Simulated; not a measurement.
**Geometry relaxation, with input and output: C2H6ClSi**

- system: C2H6ClSi, multiplicity 2
- method: UKS PBE0-D4/def2-SVP

The input holds or restrains some coordinates. Figures and captions count atoms from 1; the log counts them from 0 in places.

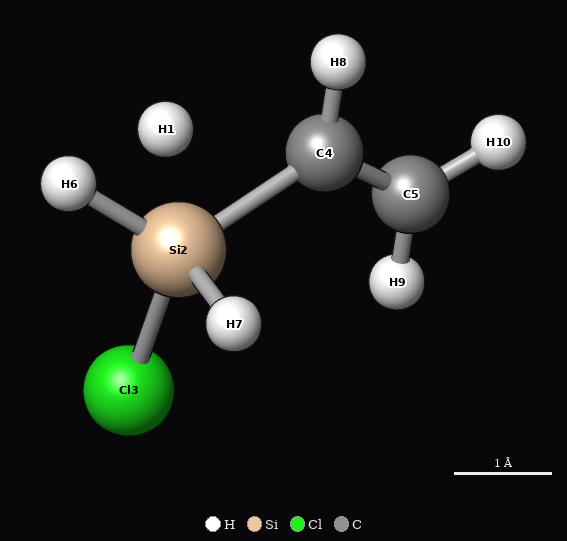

The input geometry (ball-and-stick view, seen at a tilt; atoms are numbered from 1 in the order of the input).

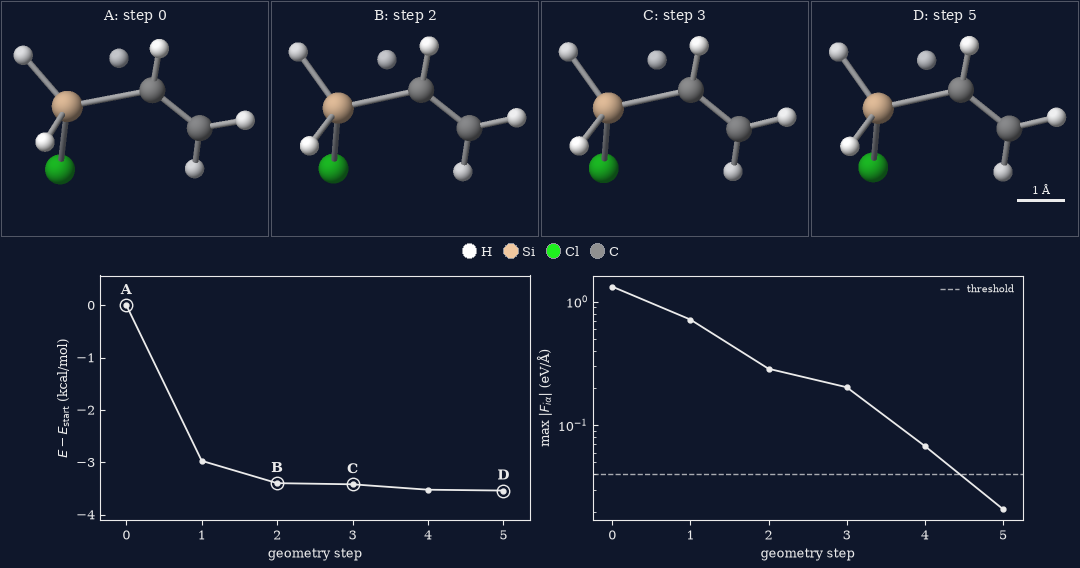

Frames of the restrained relaxation (ball-and-stick view, seen at a tilt) above the curves, on which the letters mark them (the first geometry is step 0 here and step 1 in the log).

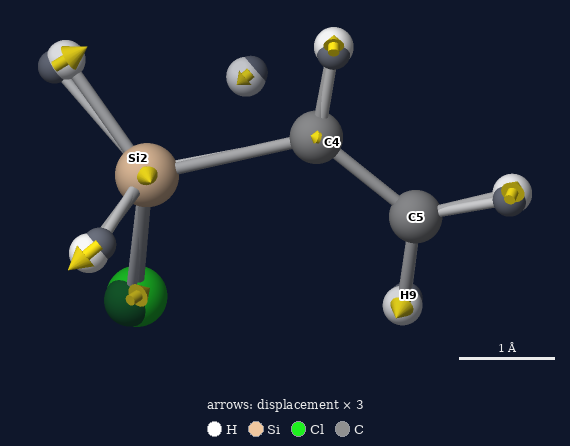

Start (faint) and end (solid) with the displacements as yellow arrows, magnified 3 times (ball-and-stick view, seen at a tilt). The two geometries are laid on each other by the best rigid fit. The largest moves after the best rigid fit, 0.14 Å, are those of H6 and H7. Largest moves by element: H 0.14 Å, Cl 0.11 Å, Si 0.08 Å, C 0.03 Å. Among the contacts that change: Si2–Cl3 2.028 → 2.082 Å, Si2–C4 1.925 → 1.872 Å, Si2–H6 1.461 → 1.492 Å, C4–C5 1.333 → 1.360 Å. Among the angles that change: C4–Si2–H7 102.2° → 110.1°, C4–Si2–H6 120.1° → 113.2°, H6–Si2–H7 104.0° → 106.3°. Over 5 geometry steps the energy falls by 3.54 kcal/mol. The largest force component goes from 1.3 to 0.021 eV/Å. (Atoms are counted from 1 in the order of the input.)

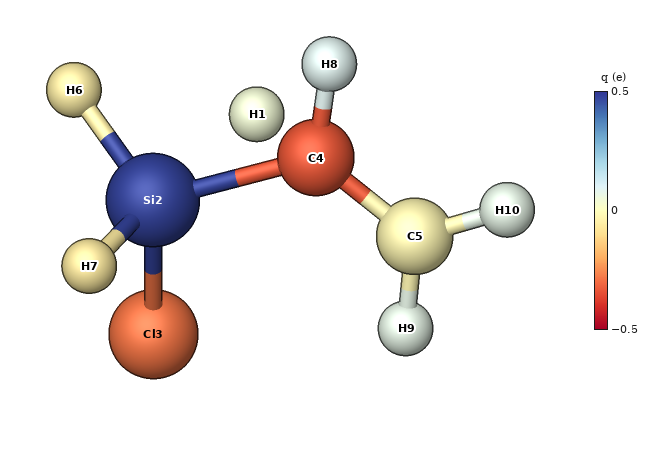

Mulliken charges, as the colour of each atom (ball-and-stick view, seen at a tilt; atoms are numbered from 1 in the order of the input; Mulliken charges depend strongly on the basis). By element: H −0.06 to +0.09, Si +0.47, Cl −0.28 and C −0.33 to −0.03 e.

The input that produced these results follows, with the program's output.

**The input**
```yaml
crystal:
  periodic: [false, false, false]
  atoms:
    - {symbol: H, position_ang: [-0.523500, -1.279700, 0.744300]}
    - {symbol: Si, position_ang: [1.105900, -0.632900, 0.118200]}
    - {symbol: Cl, position_ang: [0.864000, -1.699500, -1.589300]}
    - {symbol: C, position_ang: [-0.389200, 0.528700, 0.463900]}
    - {symbol: C, position_ang: [-1.252500, 0.960200, -0.455400]}
    - {symbol: H, position_ang: [1.703400, -1.403400, 1.206200]}
    - {symbol: H, position_ang: [2.167200, 0.328600, -0.263500]}
    - {symbol: H, position_ang: [-0.443300, 0.901700, 1.475100]}
    - {symbol: H, position_ang: [-1.253500, 0.566900, -1.458100]}
    - {symbol: H, position_ang: [-1.978500, 1.729500, -0.241400]}
basis:
  gaussian: {orbitals: def2-SVP}
magnetization: {spin_polarized: true, initial_magnetization: 1}
hamiltonian: {xc: pbe0, dispersion: d4}
relax: {f_tol: 0.04, max_steps: 150, escape_saddle: false, constraints: [{distance: [0, 3]}, {distance: [0, 1]}]}
```

Command:
```bash
dft run in.yaml --threads 8 --pin off --events-out ev --progress --plain --max-ram 19148MiB
```

**What the program printed**
```
Functional definition: PBE0
  name "PBE0"
  cite "Adamo & Barone, J. Chem. Phys. 110, 6158 (1999) doi:10.1063/1.478522"
  cite "Perdew, Burke & Ernzerhof, Phys. Rev. Lett. 77, 3865 (1996) doi:10.1103/PhysRevLett.77.3865"
  parent pbe
  parameter a = 0.25
  parameter kappa = 0.804
  parameter beta = 0.06672455060314922
  exchange = (1 - a)*pbe_x(kappa = kappa, mu = beta*pi^2/3) + a*exact_x
  correlation = pbe_c(beta = beta)
1004 factors; integrals over basis functions are off by at most 4.1e-4 eV
mean field evaluation 1: about -22546.4121 eV, gradient 3.0e1 eV
mean field evaluation 2: about -22540.7346 eV, gradient 4.2e1 eV
mean field evaluation 4: about -22551.5916 eV, gradient 2.2e0 eV
mean field evaluation 8: about -22551.6444 eV, gradient 1.4e-1 eV
mean field evaluation 16: about -22551.6447 eV, gradient 5.2e-4 eV
mean field -22551.64468172 eV, -828.7576559996 hartree, gradient 4.5e-5 eV, S^2 0.774437; 0 other end points of the search recorded, 0 dependent functions left out
the calculation of the forces begins
reference -22551.64470877 eV, -828.7576569935 hartree; 25, 24 occupied and 69, 70 virtual orbitals, 1004 factors
relax step   1: F+E_penalty+E_count = -22551.84472588 eV  Δ(F+E_penalty+E_count) = +0.000e0 eV  max|allowed force component| = 1.327e0 eV/Å  Δτ_max = 0.0000 Å  (32 SCF iters, accepted)
  distance H 0 - C 3 held at 1.834931 Å   reaction = +9.4670e-1 eV/Å
  distance H 0 - Si 1 held at 1.861531 Å   reaction = -4.5235e-1 eV/Å
these checks for a lower state are left out or cut short: starts, cluster_reference, orbital_swaps, neighbouring_geometries, increment
1004 factors; integrals over basis functions are off by at most 4.2e-4 eV
mean field -22551.77357137 eV, -828.7623926067 hartree, gradient 1.5e-5 eV, S^2 0.780758; 0 other end points of the search recorded, 0 dependent functions left out
the calculation of the forces begins
reference -22551.77359830 eV, -828.7623935962 hartree; 25, 24 occupied and 69, 70 virtual orbitals, 1004 factors
relax step   2: F+E_penalty+E_count = -22551.97367224 eV  Δ(F+E_penalty+E_count) = -1.289e-1 eV  max|allowed force component| = 7.180e-1 eV/Å  Δτ_max = 0.1106 Å  (37 SCF iters, accepted)
  distance H 0 - C 3 held at 1.834931 Å   reaction = +8.0253e-1 eV/Å
  distance H 0 - Si 1 held at 1.861531 Å   reaction = -4.9136e-1 eV/Å
these checks for a lower state are left out or cut short: starts, cluster_reference, orbital_swaps, neighbouring_geometries, increment
1004 factors; integrals over basis functions are off by at most 4.2e-4 eV
mean field evaluation 32: about -22551.7915 eV, gradient 1.6e-4 eV
mean field -22551.79148370 eV, -828.7630508725 hartree, gradient 2.3e-5 eV, S^2 0.784498; 0 other end points of the search recorded, 0 dependent functions left out
the calculation of the forces begins
reference -22551.79151054 eV, -828.7630518589 hartree; 25, 24 occupied and 69, 70 virtual orbitals, 1004 factors
relax step   3: F+E_penalty+E_count = -22551.99216583 eV  Δ(F+E_penalty+E_count) = -1.849e-2 eV  max|allowed force component| = 2.868e-1 eV/Å  Δτ_max = 0.0825 Å  (36 SCF iters, accepted)
  distance H 0 - C 3 held at 1.834931 Å   reaction = +8.0243e-1 eV/Å
  distance H 0 - Si 1 held at 1.861531 Å   reaction = -6.6115e-1 eV/Å
these checks for a lower state are left out or cut short: starts, cluster_reference, orbital_swaps, neighbouring_geometries, increment
1004 factors; integrals over basis functions are off by at most 4.2e-4 eV
mean field -22551.79223930 eV, -828.7630786404 hartree, gradient 1.7e-5 eV, S^2 0.785853; 0 other end points of the search recorded, 0 dependent functions left out
the calculation of the forces begins
reference -22551.79226611 eV, -828.7630796257 hartree; 25, 24 occupied and 69, 70 virtual orbitals, 1004 factors
relax step   4: F+E_penalty+E_count = -22551.99311772 eV  Δ(F+E_penalty+E_count) = -9.519e-4 eV  max|allowed force component| = 2.032e-1 eV/Å  Δτ_max = 0.0400 Å  (36 SCF iters, accepted)
  distance H 0 - C 3 held at 1.834931 Å   reaction = +7.1680e-1 eV/Å
  distance H 0 - Si 1 held at 1.861531 Å   reaction = -6.8998e-1 eV/Å
these checks for a lower state are left out or cut short: starts, cluster_reference, orbital_swaps, neighbouring_geometries, increment
1004 factors; integrals over basis functions are off by at most 4.1e-4 eV
mean field -22551.79680465 eV, -828.7632464142 hartree, gradient 9.6e-6 eV, S^2 0.785151; 0 other end points of the search recorded, 0 dependent functions left out
the calculation of the forces begins
reference -22551.79683148 eV, -828.7632473999 hartree; 25, 24 occupied and 69, 70 virtual orbitals, 1004 factors
relax step   5: F+E_penalty+E_count = -22551.99760198 eV  Δ(F+E_penalty+E_count) = -4.484e-3 eV  max|allowed force component| = 6.790e-2 eV/Å  Δτ_max = 0.0172 Å  (37 SCF iters, accepted)
  distance H 0 - C 3 held at 1.834931 Å   reaction = +7.3176e-1 eV/Å
  distance H 0 - Si 1 held at 1.861531 Å   reaction = -6.5122e-1 eV/Å
these checks for a lower state are left out or cut short: starts, cluster_reference, orbital_swaps, neighbouring_geometries, increment
1004 factors; integrals over basis functions are off by at most 4.1e-4 eV
mean field -22551.79760017 eV, -828.7632756489 hartree, gradient 1.6e-5 eV, S^2 0.785384; 0 other end points of the search recorded, 0 dependent functions left out
the calculation of the forces begins
reference -22551.79762697 eV, -828.7632766336 hartree; 25, 24 occupied and 69, 70 virtual orbitals, 1004 factors
relax step   6: F+E_penalty+E_count = -22551.99829939 eV  Δ(F+E_penalty+E_count) = -6.974e-4 eV  max|allowed force component| = 2.093e-2 eV/Å  Δτ_max = 0.0183 Å  (31 SCF iters, accepted)
  distance H 0 - C 3 held at 1.834931 Å   reaction = +7.2408e-1 eV/Å
  distance H 0 - Si 1 held at 1.861531 Å   reaction = -6.2794e-1 eV/Å
1004 factors; integrals over basis functions are off by at most 4.1e-4 eV
mean field evaluation 64: about -22551.7973 eV, gradient 1.4e-1 eV
mean field -22551.79760017 eV, -828.7632756489 hartree, gradient 1.6e-5 eV, S^2 0.785384; 1 other end points of the search recorded, 0 dependent functions left out
the calculation of the forces begins
reference -22551.79762697 eV, -828.7632766336 hartree; 25, 24 occupied and 69, 70 virtual orbitals, 1004 factors
Total energy: -22551.99832618 eV, -828.7706521937 hartree
Atom 0 at    -0.471280    -1.294466     0.704624 Å, force    -0.499729     0.469646     0.121716 eV/Å
Atom 1 at     1.125276    -0.553453     0.098647 Å, force     0.531951     0.257006    -0.195069 eV/Å
Atom 2 at     0.764770    -1.741141    -1.572856 Å, force     0.010581    -0.018811    -0.020930 eV/Å
Atom 3 at    -0.359237     0.522906     0.477522 Å, force    -0.033933    -0.713969     0.110145 eV/Å
Atom 4 at    -1.238511     0.968217    -0.459929 Å, force    -0.004613    -0.000375    -0.015816 eV/Å
Atom 5 at     1.603650    -1.332201     1.278100 Å, force     0.002523     0.001326     0.000128 eV/Å
Atom 6 at     2.282109     0.298447    -0.342154 Å, force    -0.009156    -0.002370    -0.000853 eV/Å
Atom 7 at    -0.478636     0.843364     1.521291 Å, force     0.002906     0.001626    -0.004334 eV/Å
Atom 8 at    -1.176825     0.633399    -1.500496 Å, force     0.002231     0.012368     0.000492 eV/Å
Atom 9 at    -2.051316     1.655027    -0.204750 Å, force    -0.002761    -0.006447     0.004519 eV/Å
Dipole moment:    -0.212822     0.320404     0.261699 e Å
```

**Trajectory as extended XYZ (Å, eV, eV/Å), 6 frames, from step=1 to step=6**
```
10
Properties=species:S:1:pos:R:3:forces:R:3 step=1 energy=-22551.84473
H    -0.5235   -1.2797    0.7443   -0.2827   0.2502   0.0726
Si    1.1059   -0.6329    0.1182   -0.2456   1.4841   0.0430
Cl    0.8640   -1.6995   -1.5893   -0.2565  -0.6189  -0.7551
C    -0.3892    0.5287    0.4639    1.1533  -1.5186   0.3875
C    -1.2525    0.9602   -0.4554   -0.3016   0.1676  -0.4431
H     1.7034   -1.4034    1.2062   -0.0458  -0.3562   0.5510
H     2.1672    0.3286   -0.2635    0.4135   0.2307  -0.0711
H    -0.4433    0.9017    1.4751   -0.0429   0.2447   0.6663
H    -1.2535    0.5669   -1.4581    0.0213  -0.2463  -0.6364
H    -1.9785    1.7295   -0.2414   -0.4130   0.3627   0.1853
10
Properties=species:S:1:pos:R:3:forces:R:3 step=2 energy=-22551.97367
H    -0.4651   -1.2784    0.7393   -0.5076   0.3661   0.0880
Si    1.1303   -0.5738    0.0885    0.0571   0.4992  -0.1130
Cl    0.7777   -1.7450   -1.6026    0.0730   0.1615   0.1199
C    -0.3666    0.5340    0.4700    0.6750  -1.0769   0.1684
C    -1.2402    0.9628   -0.4630   -0.4269   0.1732  -0.1693
H     1.5984   -1.3959    1.2400    0.0443   0.0128   0.0274
H     2.2608    0.3499   -0.2687    0.0658  -0.1389  -0.1311
H    -0.4432    0.8872    1.5027   -0.0555   0.0367   0.1331
H    -1.2101    0.5914   -1.4892    0.0349  -0.0251  -0.1106
H    -2.0420    1.6680   -0.2169    0.0399  -0.0085  -0.0128
10
Properties=species:S:1:pos:R:3:forces:R:3 step=3 energy=-22551.99217
H    -0.4730   -1.2807    0.7223   -0.4764   0.4416   0.1070
Si    1.1254   -0.5538    0.1040    0.5430   0.2558  -0.2899
Cl    0.7724   -1.7166   -1.5926   -0.0054   0.0291   0.0702
C    -0.3599    0.5345    0.4789    0.0991  -0.8843   0.1764
C    -1.2531    0.9459   -0.4580   -0.0363   0.2868  -0.1334
H     1.5957   -1.3677    1.2683   -0.0060   0.0804  -0.0438
H     2.2919    0.3017   -0.3280   -0.0904  -0.0640   0.0679
H    -0.4611    0.8685    1.5217   -0.0445   0.0137  -0.0606
H    -1.1849    0.6110   -1.5009   -0.0294  -0.0277   0.1116
H    -2.0534    1.6573   -0.2157    0.0461  -0.1313  -0.0054
10
Properties=species:S:1:pos:R:3:forces:R:3 step=4 energy=-22551.99312
H    -0.4774   -1.2844    0.7122   -0.4896   0.4789   0.1037
Si    1.1227   -0.5525    0.1045    0.6745   0.2433  -0.2704
Cl    0.7662   -1.7163   -1.5859   -0.0155  -0.0325   0.0068
C    -0.3550    0.5315    0.4781   -0.0367  -0.6612   0.0944
C    -1.2293    0.9769   -0.4665   -0.2032  -0.1491   0.0577
H     1.6005   -1.3494    1.2752   -0.0310   0.0303  -0.0210
H     2.2937    0.2898   -0.3331   -0.0702  -0.0209   0.0499
H    -0.4679    0.8553    1.5232   -0.0247   0.0115  -0.0690
H    -1.1897    0.6082   -1.4999    0.0691   0.1025   0.0893
H    -2.0639    1.6410   -0.2078    0.1273  -0.0026  -0.0413
10
Properties=species:S:1:pos:R:3:forces:R:3 step=5 energy=-22551.99760
H    -0.4741   -1.2878    0.7131   -0.4908   0.4606   0.1135
Si    1.1234   -0.5548    0.0999    0.5741   0.2658  -0.2179
Cl    0.7644   -1.7267   -1.5840    0.0067  -0.0068   0.0074
C    -0.3573    0.5281    0.4774   -0.0143  -0.7310   0.0949
C    -1.2395    0.9638   -0.4618   -0.0679   0.0294  -0.0122
H     1.6016   -1.3464    1.2719   -0.0123   0.0075  -0.0041
H     2.2869    0.2985   -0.3269   -0.0315  -0.0200  -0.0014
H    -0.4660    0.8566    1.5203   -0.0268   0.0046  -0.0261
H    -1.1834    0.6188   -1.5011    0.0114   0.0231   0.0583
H    -2.0561    1.6500   -0.2088    0.0513  -0.0333  -0.0124
10
Properties=species:S:1:pos:R:3:forces:R:3 step=6 energy=-22551.99830
H    -0.4713   -1.2945    0.7046   -0.4997   0.4696   0.1217
Si    1.1253   -0.5535    0.0986    0.5320   0.2570  -0.1951
Cl    0.7648   -1.7411   -1.5729    0.0106  -0.0188  -0.0209
C    -0.3592    0.5229    0.4775   -0.0339  -0.7140   0.1101
C    -1.2385    0.9682   -0.4599   -0.0046  -0.0004  -0.0158
H     1.6037   -1.3322    1.2781    0.0025   0.0013   0.0001
H     2.2821    0.2984   -0.3422   -0.0092  -0.0024  -0.0009
H    -0.4786    0.8434    1.5213    0.0029   0.0016  -0.0043
H    -1.1768    0.6334   -1.5005    0.0022   0.0124   0.0005
H    -2.0513    1.6550   -0.2047   -0.0028  -0.0064   0.0045
```

**Results in brief**

```csv
quantity,value
outcome,converged under the restraints of the input
total energy,−22551.9983 eV
mean-field energy,−22551.7976 eV
dispersion energy,−0.2007 eV
⟨S²⟩,0.785
SCF solution under orbital rotations,stable
"largest force (length of the vector) at the end, held atoms and coordinates included",0.723 eV/Å
dipole moment,2.23 D
hardware,"8 threads of Intel Xeon @ 2.50GHz, 180 GiB of memory available, shared host"
wall time,17 s (CPU time 98 s)
peak memory,0.29 GiB
```
